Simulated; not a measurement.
# Single-point calculation of TaN (part 1 of 2)

The run: single-point calculation of TaN (Fm-3m, 2 atoms in the cell). Method and program: DFT PBE+U, scalar-relativistic, plane waves, PAW, Ueff = 1 eV on Ta atom 1 d, spin-polarised.

The structure derives from an entry of the Crystallography Open Database. It belongs to a series of runs on one base structure; here: random orbitals: random, high filling. Figures and captions count atoms from 1; the log counts them from 0 in places.

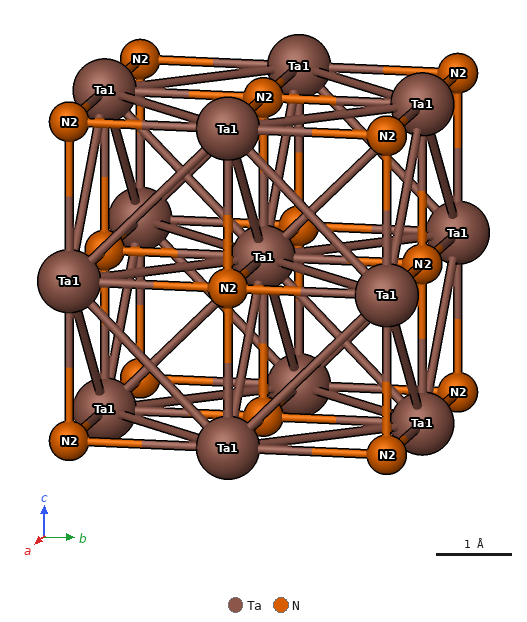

Figure 1. The input geometry (ball-and-stick view of the cell 4 times as large as that of the calculation, set on its symmetry axes, seen slightly off an axis; atoms are numbered from 1 in the order of the input). Near neighbours in the crystal (not all of them lie inside the picture): Ta has 6 N at 2.18 Å and 12 Ta at 3.08 Å; N has 6 Ta at 2.18 Å.

### Input
```yaml
crystal:
  lattice:
    - [0.0, 2.17900131, 2.17900131]
    - [2.17900131, 0.0, 2.17900131]
    - [2.17900131, 2.17900131, 0.0]
  atoms:
    - { symbol: Ta, position: [0.5, 0.5, 0.5], spin: 2.0 }
    - { symbol: "N", position: [0.0, 0.0, 0.0] }
basis:
  ecutwfc: 420
  ecutrho_ratio: 4
kpoints:
  mp_grid: { grid: [7, 7, 7] }
hamiltonian:
  xc: pbe
  hubbard:
    sites:
      - { site: 0, l: d, u_eff: 1.0, starting_ns: [{ spin: up, occupation_matrix: s0up }, { spin: down, occupation_matrix: s0down }] }
    occupation_matrices:
      s0up:
        matrix:
          - [0.34366, 0.348, 0.20706, 0.1711, 0.09731]
          - [0.348, 0.49689, 0.30243, -0.09666, 0.06092]
          - [0.20706, 0.30243, 0.21446, -0.10855, 0.0283]
          - [0.1711, -0.09666, -0.10855, 0.87715, 0.17083]
          - [0.09731, 0.06092, 0.0283, 0.17083, 0.06785]
      s0down:
        matrix:
          - [0.02, 0.0, 0.0, 0.0, 0.0]
          - [0.0, 0.02, 0.0, 0.0, 0.0]
          - [0.0, 0.0, 0.02, 0.0, 0.0]
          - [0.0, 0.0, 0.0, 0.02, 0.0]
          - [0.0, 0.0, 0.0, 0.0, 0.02]
    ns_hold: { iters: 12 }
scf:
  occupations: { method: gaussian, width: 0.05 }
  lower_state_search: "off"
  max_iter: 150
output:
  forces: true
  stress: true
  eigenvalues: true
  populations: true
  hubbard: { sites: [{ site: 0, l: d }] }
  write_density: true
  write_potential: true
  elf: true
  volumetric_format: npy
magnetization:
  spin_polarized: true
```

Launch command:
```bash
dft run input.yaml --threads 2 --pin off --max-ram 3072MiB --backend cpu --events-out ev --progress --plain --runs-dir out
```

### Log
```
Warning: crystal.symmetry: narrowed to the stabiliser of the occupation matrices — unitary ops 48 → 2; lowered by the specified shell (site 0, l: d); largest admitted image defect 4.4e-16, smallest excluded 3.4e-1 — at a splitting's scale: the group the occupation matrices' own texture admits
Ta: projections on atomic orbitals take those of the free atom [Kr 4d10 4f14] 5s2 5p6 5d3 6s2, of charge +0.00 (hamiltonian.pseudopotentials.projection_atoms); the dataset's partial waves leave at most 6.0e-5 of an orbital's norm unspanned inside its sphere
N: projections on atomic orbitals take those of the free atom [He] 2s2 2p3, of charge +0.00 (hamiltonian.pseudopotentials.projection_atoms); the dataset's partial waves leave at most 9.3e-9 of an orbital's norm unspanned inside its sphere
Engine: dft, aarch64-unknown-linux-gnu
Pseudopotentials: kind: paw
Pseudopotential: Ta, paw, valence charge 13, recommended cutoff 420 eV (normal), Ta.paw
Pseudopotential: N, paw, valence charge 5, recommended cutoff 420 eV (normal), N.paw
Functional definition: PBE
  parameter kappa = 0.804
  parameter beta = 0.06672455060314922
  exchange = pbe_x(kappa = kappa, mu = beta*pi^2/3)
  correlation = pbe_c(beta = beta)
Crystal: 2 atoms, lattice volume = 20.692 Å³
Basis set: ecut = 420 eV, 411 PW (Γ), exchange–correlation on 48×48×48 points (8 copies of the dense FFT grid, shifted against one another)
Bands: 14, of which v1, the nominal top of the filled ones, is band 9 counted from 1 (8 counted from 0)
Symmetry: 2 space group operations
k-points: 172 of 343
Non-local potential: Ta, projectors of the file, l = 0: 3, l = 1: 2, l = 2: 2, l = 3: 1
Non-local potential: N, projectors of the file, l = 0: 2, l = 1: 2, l = 2: 1
PAW form: soft (Blöchl's): semilocal exchange-correlation on the pseudo side does not see the compensation charge
PAW one-centre angular grid: Ta, 590 points (default); XC on 64 Gauss nodes
PAW one-centre angular grid: N, 110 points (default); XC on 64 Gauss nodes
Initial density: superposition of atomic densities (chi_scale 0.1, normalization cell, long waves kept (reshape's long-wave potential 0.00 eV rms))
Starting moments: Σ|m| = 2 μB on 1 of 2 sites
Initial wavefunctions: pseudopotential atomic-orbital guess
Functional: x = pbe(κ = 0.804, μ = 0.2195149727645171), c = pbe(β = 0.06672455060314922)
```

Timing: the run behind this (2 atoms in its input) needed 14 s of wall time on 2 threads of Arm Neoverse V2, with a peak memory of 0.4 GiB. The host was shared with other jobs. The program was a development build.
